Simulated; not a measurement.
# SrPdSe3: one candidate of a structure search, part 3 of 3

Where does this trial cell of SrPdSe3 go when cell and atoms are let free?

DFT PBE, scalar-relativistic, plane waves, PAW. The steps go on from the part before.

## Step 6: Relaxation on the finer mesh

The end of the coarse run is made exact in the group found at a tolerance of 0.06 Å and reduced to its primitive cell.

input.yaml

```yaml
crystal:
  lattice:
    - [5.0265213653, 0.0, 0.0]
    - [0.0, 5.0265213653, 0.0]
    - [0.0, 0.0, 5.0265213653]
  atoms:
    - { symbol: Sr, position: [0.5, 0.5, 0.5] }
    - { symbol: Pd, position: [0.0, 0.0, 0.0] }
    - { symbol: Se, position: [0.5, 0.0, 0.0] }
    - { symbol: Se, position: [0.0, 0.0, 0.5] }
    - { symbol: Se, position: [0.0, 0.5, 0.0] }
basis:
  ecutwfc: 420
kpoints:
  mp_grid: { grid: [8, 8, 8] }
hamiltonian:
  xc: pbe
scf:
  occupations: { method: gaussian, width: 0.1 }
output:
  forces: true
  stress: true
  eigenvalues: true
  write_density: true
  write_potential: true
  elf: true
  volumetric_format: npy
relax:
  adjacent_minimum: "off"
  f_tol: 0.01
  max_steps: 80
  cell: { stress_tol: 0.05 }
```

Command:

```console
$ dft run input.yaml --threads 1 --pin off --max-ram 2048MiB --backend cpu --events-out ev --progress --plain --runs-dir out
```

What it wrote:

```text
Warning: RAYON_NUM_THREADS=1 ignored (pool sized by the plan → 1); use --threads N
Engine: dft, aarch64-unknown-linux-gnu
Pseudopotentials: kind: paw
Pseudopotential: Sr, paw, valence charge 10, recommended cutoff 420 eV (normal), Sr.paw
Pseudopotential: Pd, paw, valence charge 18, recommended cutoff 420 eV (normal), Pd.paw
Pseudopotential: Se, paw, valence charge 16, recommended cutoff 420 eV (normal), Se.paw
Functional definition: PBE
  parameter kappa = 0.804
  parameter beta = 0.06672455060314922
  exchange = pbe_x(kappa = kappa, mu = beta*pi^2/3)
  correlation = pbe_c(beta = beta)
Crystal: 5 atoms, lattice volume = 127.000 Å³
Basis set: ecut = 420 eV, 2517 PW (Γ), exchange–correlation on 72×72×72 points (8 copies of the dense FFT grid, shifted against one another)
Bands: 46, of which v1, the nominal top of the filled ones, is band 38 counted from 1 (37 counted from 0)
Symmetry: 48 space group operations
Space group: Pm-3m (ITA 221), of the structure as read, at distance tolerance 5.0e-5 Å
k-points: 35 of 512
Non-local potential: Sr, projectors of the file, l = 0: 3, l = 1: 2, l = 2: 2
Non-local potential: Pd, projectors of the file, l = 0: 2, l = 1: 2, l = 2: 2, l = 3: 1
Non-local potential: Se, projectors of the file, l = 0: 2, l = 1: 2, l = 2: 3, l = 3: 1
PAW form: soft (Blöchl's): semilocal exchange-correlation on the pseudo side does not see the compensation charge
PAW one-centre angular grid: Sr, 110 points (default); XC on 64 Gauss nodes
PAW one-centre angular grid: Pd, 590 points (default); XC on 64 Gauss nodes
PAW one-centre angular grid: Se, 590 points (default); XC on 64 Gauss nodes
Initial density: superposition of atomic densities (neutral atoms: chi_scale 0, normalization atom), corrected by the library's trained network
Initial wavefunctions: pseudopotential atomic-orbital guess
Functional: x = pbe(κ = 0.804, μ = 0.2195149727645171), c = pbe(β = 0.06672455060314922)
SCF iter   1: F=—  HF=-26927.675671 eV  |F-HF|=—  |Δ(HF+E_count)|=         —  Δρ=4.99e-3  dr2=2.23e-2  ethr=1.77e-3  ⟨swp⟩=7.7  Hψ=6654  notcnv=0  defer=37
preconditioner: auto → LDOS  [metal: Δε(μ)=0.023 eV  Ē_g=10.527 eV  σ=0.100 eV  W_gap=0.13  n_scr=32 (ndim 8)  ℏωp=19.8 eV  f_vac=0.015  D(μ)=3.46/eV (n_scr^D=26)  β→1.0]
SCF iter   2: F=—  HF=-26927.674785 eV  |F-HF|=—  |Δ(HF+E_count)|=   8.86e-4  Δρ=3.28e-3  dr2=1.24e-2  ethr=2.93e-5  ⟨swp⟩=2.0  Hψ=3342  notcnv=0  defer=41
SCF iter   3: F=—  HF=-26927.672239 eV  |F-HF|=—  |Δ(HF+E_count)|=   2.55e-3  Δρ=4.12e-4  dr2=2.00e-4  ethr=1.63e-5  ⟨swp⟩=2.0  Hψ=2842  notcnv=0  defer=41
SCF iter   4: F=—  HF=-26927.672197 eV  |F-HF|=—  |Δ(HF+E_count)|=   4.18e-5  Δρ=1.01e-4  dr2=1.15e-5  ethr=2.64e-7  ⟨swp⟩=2.0  Hψ=2868  notcnv=0  defer=41
SCF iter   5: F=—  HF=-26927.672197 eV  |F-HF|=—  |Δ(HF+E_count)|=   1.94e-7  Δρ=2.43e-5  dr2=6.51e-7  ethr=1.51e-8  ⟨swp⟩=2.0  Hψ=2694  notcnv=0  defer=41
SCF iter   6: F=-26927.672197 eV  HF=-26927.672197 eV  |F-HF|=4.91e-8  |Δ(HF+E_count)|=   4.42e-8  Δρ=6.18e-6  dr2=2.65e-8  ethr=1.32e-10  ⟨swp⟩=14.7  Hψ=14690  notcnv=0
SCF 1 converged in 6 iterations: F = -26927.672197 eV  dr2 = 2.65e-8
relax step   1: F+E_penalty+E_count = -26927.67219686 eV  Δ(F+E_penalty+E_count) = +0.000e0 eV  max|allowed force component| = 8.993e-30 eV/Å  Δτ_max = 0.0000 Å  P = +0.171 GPa  Ω = 127.000 Å³  (6 SCF iters, dr2 threshold 1.00e-7 eV, accepted)
Crystal: 5 atoms, lattice volume = 127.400 Å³
Initial density: handed on by an earlier stage of this run
Initial wavefunctions: those handed on with the density
iter 1 solved again at ethr=6.44e-7 eV; its pass at ethr=3.10e-3 eV (dr2=4.90e-4 eV) is discarded
SCF iter   1: F=—  HF=-26927.672461 eV  |F-HF|=—  |Δ(HF+E_count)|=         —  Δρ=4.43e-4  dr2=6.06e-4  ethr=6.44e-7  ⟨swp⟩=2.1  Hψ=6502  notcnv=0
preconditioner: auto → LDOS  [metal: Δε(μ)=0.021 eV  Ē_g=10.547 eV  σ=0.100 eV  W_gap=0.12  n_scr=32 (ndim 8)  ℏωp=19.7 eV  f_vac=0.013  D(μ)=3.49/eV (n_scr^D=26)  β→1.0]
SCF iter   2: F=—  HF=-26927.672354 eV  |F-HF|=—  |Δ(HF+E_count)|=   1.07e-4  Δρ=1.23e-4  dr2=1.41e-5  ethr=6.44e-7  ⟨swp⟩=2.0  Hψ=2023  notcnv=0
SCF iter   3: F=—  HF=-26927.672346 eV  |F-HF|=—  |Δ(HF+E_count)|=   7.60e-6  Δρ=5.48e-5  dr2=3.63e-6  ethr=1.85e-8  ⟨swp⟩=2.0  Hψ=2946  notcnv=0
SCF iter   4: F=—  HF=-26927.672346 eV  |F-HF|=—  |Δ(HF+E_count)|=   7.47e-7  Δρ=9.06e-6  dr2=1.48e-7  ethr=4.77e-9  ⟨swp⟩=2.0  Hψ=2858  notcnv=0
SCF iter   5: F=-26927.672346 eV  HF=-26927.672346 eV  |F-HF|=5.37e-9  |Δ(HF+E_count)|=   3.20e-8  Δρ=2.11e-6  dr2=6.54e-9  ethr=9.60e-11  ⟨swp⟩=9.8  Hψ=10973  notcnv=0
SCF 2 converged in 5 iterations: F = -26927.672346 eV  dr2 = 6.54e-9
relax step   2: F+E_penalty+E_count = -26927.67234562 eV  Δ(F+E_penalty+E_count) = -1.488e-4 eV  max|allowed force component| = 1.407e-30 eV/Å  Δτ_max = 0.0000 Å  P = -0.021 GPa  Ω = 127.400 Å³  energy of the carried Pulay correction = -3.804e-5 eV  (5 SCF iters, dr2 threshold 7.29e-8 eV, accepted)
Initial wavefunctions: pseudopotential atomic-orbital guess (no wavefunctions were taken with the density)
iter 1 solved again at ethr=8.80e-7 eV; its pass at ethr=3.10e-3 eV (dr2=6.69e-4 eV) is discarded
SCF iter   1: F=—  HF=-26927.672389 eV  |F-HF|=—  |Δ(HF+E_count)|=         —  Δρ=3.81e-6  dr2=9.80e-9  ethr=8.80e-7  ⟨swp⟩=3.0  Hψ=10526  notcnv=0
eigensolver tolerance schedule: the retry pair's looser diagonalisation over-reported the residual by 68260.06 of it (diagonalisation noise at an unbounded share of the residual, at the tolerance the schedule requests for it); recorded, not acted on — ethr = c·dr2/N_el stays at c = 1.0e-1
preconditioner: auto → LDOS  [metal: Δε(μ)=0.016 eV  Ē_g=10.541 eV  σ=0.100 eV  W_gap=0.09  n_scr=32 (ndim 8)  ℏωp=19.7 eV  f_vac=0.013  D(μ)=3.48/eV (n_scr^D=26)  β→1.0]
SCF iter   2: F=—  HF=-26927.672385 eV  |F-HF|=—  |Δ(HF+E_count)|=   4.51e-6  Δρ=1.89e-6  dr2=2.47e-9  ethr=1.29e-11  ⟨swp⟩=4.1  Hψ=4908  notcnv=0
SCF iter   3: F=—  HF=-26927.672385 eV  |F-HF|=—  |Δ(HF+E_count)|=  1.49e-10  Δρ=5.66e-7  dr2=2.01e-10  ethr=3.25e-12  ⟨swp⟩=2.0  Hψ=2803  notcnv=0
SCF iter   4: F=-26927.672385 eV  HF=-26927.672385 eV  |F-HF|=5.82e-11  |Δ(HF+E_count)|=  2.18e-11  Δρ=1.95e-7  dr2=4.52e-11  ethr=1.00e-12  ⟨swp⟩=8.5  Hψ=9168  notcnv=0
SCF 3 converged in 4 iterations: F = -26927.672385 eV  dr2 = 4.52e-11
relax step   3: F+E_penalty+E_count = -26927.67238472 eV  Δ(F+E_penalty+E_count) = -3.910e-5 eV  max|allowed force component| = 2.761e-30 eV/Å  Δτ_max = 0.0000 Å  P = -0.021 GPa  Ω = 127.400 Å³  stress off target by 2.10e-2 GPa  SCF on the basis re-selected at this cell (its energy is not comparable with the rows above)  (4 SCF iters)
basis re-selected at this cell: Δ(F+E_penalty+E_count) = -3.910e-5 eV, ΔP = -0.000 GPa vs the last step (what re-selecting the basis moved, of the pressure what is left beyond the Pulay correction that the steps carried, after the strain that the cell walked since its last selection, with what the two solves' SCF thresholds leave and, on support functions, any second-order correction that the steps lacked; it is no measure of the basis error at this ecutwfc). This SCF's stress stands 2.10e-2 GPa from its target on what of the cell is left free (relax.cell.stress_tol is 5.00e-2 GPa) and its largest allowed force component is 2.76e-30 eV/Å (relax.f_tol is 1.00e-2 eV/Å): within both
SCF converged after 4 iterations
Free energy (F): -26927.672385 eV
Harris-Foulkes:  -26927.672385 eV  (|F-HF|=5.82e-11)
Internal energy: -26927.655000 eV  (E = F + TS)
E sigma→0 (E₀):  -26927.663693 eV
Entropy (-TS):   -0.017384 eV (-3.477 meV/atom)
Fermi energy:    8.832239 eV
--- Per-component energies (eV) ---
  E_band       = -1523.242145
  E_kinetic    = 1111.298875
  E_local      = -11652.097028  (includes V_loc(G=0)·N_el)
  E_nonlocal   = -1366.437043
  E_hartree    = 5383.395857
  E_xc         = -653.490412
  E_vxc        = -666.748056  (∫ρ·V_xc dr)
  E_paw        = -12180.329931  (= ΣΔE_a)
  E_vpaw       = 283.951693  (= ΣTr[D̂ρ^β])
  E_aug_tail   = -0.001643  (compensation charges beyond the density's cutoff)
  E_ewald      = -7569.993676
  E_smearing   = -0.017384  (= −TS)
  E_closure    = 0.000000  (closes the sum)
  Σ components = -26927.672385   (vs F -26927.672385, Δ=0.00e0)
--- Forces (eV/Å), atoms counted from 1 ---
  atom   1  Sr     0.00000000     0.00000000     0.00000000
  atom   2  Pd    -0.00000000    -0.00000000     0.00000000
  atom   3  Se    -0.00000000     0.00000000     0.00000000
  atom   4  Se     0.00000000    -0.00000000     0.00000000
  atom   5  Se    -0.00000000     0.00000000     0.00000000
  max |Σ_I F_I| component: 7.56e-31 eV/Å
--- Stress (GPa, compression-positive) ---
       -0.021023      -0.000000       0.000000
        0.000000      -0.021023       0.000000
        0.000000       0.000000      -0.021023
  P = ⅓ Tr σ = -0.0210 GPa (-0.210 kbar)
--- Band table (eV; the first three rows and the last of 35) ---
  k-point 0: bands = ["-75.7041", "-41.4595", "-41.4595", "-41.4595", "-38.4188", "-38.4182", "-38.4182", "-38.3682", "-38.3682", "-38.3682", "-38.3659", "-38.3659", "-38.3659", "-38.2375", "-38.2375", "-38.2375", "-38.2358", "-38.2358", "-38.2348", "-26.4589", "-8.4044", "-8.4044", "-8.4044", "-4.5066", "-3.0945", "-3.0945", "5.1074", "5.1074", "5.1074", "5.9480", "5.9480", "5.9480", "6.6952", "6.6952", "7.9502", "7.9502", "7.9502", "8.7649", "8.7649", "8.7649", "10.9076", "11.8782", "11.8782", "12.8596", "12.9278", "12.9278"]
  k-point 1: bands = ["-75.7041", "-41.4600", "-41.4595", "-41.4595", "-38.4187", "-38.4182", "-38.4177", "-38.3682", "-38.3681", "-38.3681", "-38.3660", "-38.3660", "-38.3659", "-38.2375", "-38.2375", "-38.2375", "-38.2358", "-38.2358", "-38.2348", "-26.4589", "-8.4105", "-8.4040", "-8.4040", "-4.4517", "-3.1166", "-3.0904", "4.7887", "5.1165", "5.1165", "5.8892", "5.8892", "5.9503", "6.6966", "6.7868", "7.8013", "7.9875", "7.9875", "8.6932", "8.7405", "8.7405", "11.1711", "12.0260", "12.1783", "12.9395", "13.1228", "13.1228"]
  k-point 2: bands = ["-75.7041", "-41.4612", "-41.4595", "-41.4595", "-38.4186", "-38.4182", "-38.4162", "-38.3682", "-38.3678", "-38.3678", "-38.3662", "-38.3662", "-38.3659", "-38.2375", "-38.2375", "-38.2375", "-38.2358", "-38.2357", "-38.2349", "-26.4587", "-8.4251", "-8.4028", "-8.4028", "-4.3027", "-3.1866", "-3.0805", "4.2401", "5.1492", "5.1492", "5.7409", "5.7409", "5.9559", "6.6908", "6.7011", "7.4950", "8.0896", "8.0896", "8.6696", "8.6696", "8.7154", "11.9006", "12.4056", "12.8918", "12.9688", "13.6588", "13.6588"]
  k-point 34: bands = ["-75.7042", "-41.4630", "-41.4630", "-41.4630", "-38.4140", "-38.4140", "-38.4140", "-38.3670", "-38.3670", "-38.3670", "-38.3669", "-38.3669", "-38.3669", "-38.2379", "-38.2374", "-38.2374", "-38.2354", "-38.2354", "-38.2354", "-26.4576", "-8.4214", "-8.4214", "-8.4214", "-3.2825", "-3.2825", "-3.2825", "2.8764", "3.9109", "3.9109", "4.3876", "4.3876", "4.3876", "7.7812", "7.7812", "7.7812", "9.3864", "9.3864", "9.3864", "11.5939", "12.3966", "12.3966", "12.9909", "12.9909", "12.9909", "14.0437", "14.0437"]
--- Relaxed structure (2 steps of the walk, 2 accepted, 1 SCFs on fresh bases) ---
  F+E_penalty+E_count = -26927.67238472 eV   max|allowed force component| = 2.761e-30 eV/Å   (the final SCF, on the basis selected at the relaxed cell)
  cell:  # Å, volume = 127.3999 Å³
    - [5.031796070984113, 9.62964972193618e-35, -6.419766481290786e-35]
    - [9.62964972193618e-35, 5.031796070984113, -3.209883240645393e-35]
    - [-3.209883240645393e-35, -3.209883240645393e-35, 5.031796070984113]
  atoms:
    - { symbol: Sr, position: [0.5, 0.5, 0.5] }
    - { symbol: Pd, position: [2.3947102335059533e-37, -7.483469479706104e-38, -1.0726306254245414e-37] }
    - { symbol: Se, position: [0.5, -2.494489826568643e-38, 6.735122531735616e-38] }
    - { symbol: Se, position: [-9.578840934023812e-37, -1.7461428785980834e-37, 0.5] }
    - { symbol: Se, position: [-5.587657211513896e-37, 0.5, 1.7461428785981302e-38] }
```

It took 46 s on 1 thread of Arm Neoverse V1, shared host; peak memory 0.48 GiB.

Step by step:

| step | E - E(step 1) (eV/cell) | largest force component (eV/Å) | pressure (GPa) | volume (Å³) |
| --- | --- | --- | --- | --- |
| 1 | 0.0000 | 0.0000 | 0.17 | 127.00 |
| 2 | -0.0001 | 0.0000 | -0.02 | 127.40 |
| 3 | -0.0002 | 0.0000 | -0.02 | 127.40 |

Step 1 is the start. Step 3 repeats the geometry before it on a plane-wave basis chosen anew for that cell, so its energy need not be comparable with the rows above.

|  | before | after | change |
| --- | --- | --- | --- |
| a (Å) | 5.027 | 5.032 | +0.1 % |
| b (Å) | 5.027 | 5.032 | +0.1 % |
| c (Å) | 5.027 | 5.032 | +0.1 % |
| volume (Å³/atom) | 25.40 | 25.48 | +0.3 % |
| shortest distance (Å) | 2.513 | 2.516 | +0.1 % |
| space group (0.01 Å) | Pm-3m | Pm-3m | same |

The run keeps the 48 symmetry operations of the start, so it could not have lowered the symmetry.

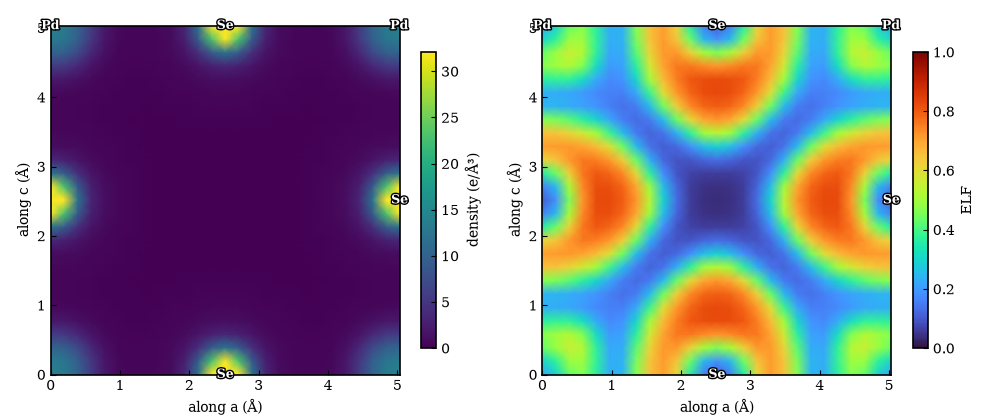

Density (left) and ELF (right) in a lattice plane of the grid's cell (edges 5.03 and 5.03 Å, at 1.000 of the third edge), which holds Pd and Se. Only atoms in the plane are labelled; the density scale stops at 32.09 e/Å³. Both are smooth fields of the valence electrons: close to the nuclei they are not physical.

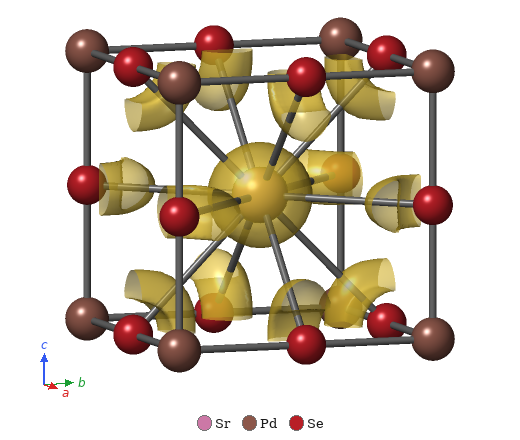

Surface of ELF = 0.78, drawn in one cell.

Outside the cores ELF peaks at 0.84 beside Se, off the lines to its neighbours, 0.9 Å from Se.

## Step 7: Changing settings: same input

Edit input.yaml of step 6 so:

```diff
@@ -21,8 +21,4 @@
   forces: true
+  eigenvalues: true
   stress: true
-  eigenvalues: true
-  write_density: true
-  write_potential: true
-  elf: true
-  volumetric_format: npy
 relax:
```

Command:

```console
$ dft run input.yaml --threads 1 --pin off --max-ram 2048MiB --backend cpu --events-out ev --progress --plain --runs-dir out
```

What it wrote, shortened:

```text
Warning: RAYON_NUM_THREADS=1 ignored (pool sized by the plan → 1); use --threads N
[...]
[... 5 set-up lines as earlier in the session ...]
[...]
Crystal: 5 atoms, lattice volume = 127.000 Å³
[...]
    - [3.209883240645393e-35, 5.031796087334647, 0.0]
    - [-1.6049416203226965e-35, 0.0, 5.031796087334647]
  atoms:
    - { symbol: Sr, position: [0.5, 0.5, 0.5] }
    - { symbol: Pd, position: [-3.991183722509921e-37, 4.9889796531373984e-39, -1.0726306254245414e-37] }
    - { symbol: Se, position: [0.5, 5.487877618451161e-38, 6.735122531735483e-38] }
    - { symbol: Se, position: [-7.982367445019844e-37, -9.479061340961065e-38, 0.5] }
    - { symbol: Se, position: [-7.98236744501984e-37, 0.5, 1.7461428785980913e-38] }
```

Run time: 41 s. Hardware: 1 thread of Arm Neoverse V1, shared host; peak memory 0.47 GiB.

```tsv
run	ending	energy change	pressure (GPa)	gap (eV)	force (eV/Å)	cycles	time
step 6	converged	0	0.0	0.00	0.00	-	46 s
variant	converged	0.0 meV/atom	0.0	0.00	0.00	-	41 s
```

Energy and cycle count are those of the reference, so the change (incidental keys) left the result and the number of cycles as they were.

## Step 8: Summary of results

What follows sums up all 3 parts. Changes of volume or cell count from the first structure of part 1.

| quantity | value |
| --- | --- |
| symmetry at the end (tolerance 0.05 Å) | space group Pm-3m (No. 221) |
| conventional cell | a = 5.032 Å, b = 5.032 Å, c = 5.032 Å, α = 90.00°, β = 90.00°, γ = 90.00° |
| volume | 25.48 Å³/atom |
| energy over the elements | -0.67 eV/atom |
| gap on the mesh | none (metal) |

What this shows: The space group Pm-3m (No. 221) is kept, and the volume per atom grows by 21.1 % from the first guess. It lies below the elements, which doesn't yet make it stable: competing phases were not computed in this session. No finished test with a distortion of lower symmetry is shown, so the end may be a saddle point. Other magnetic orders were not searched.
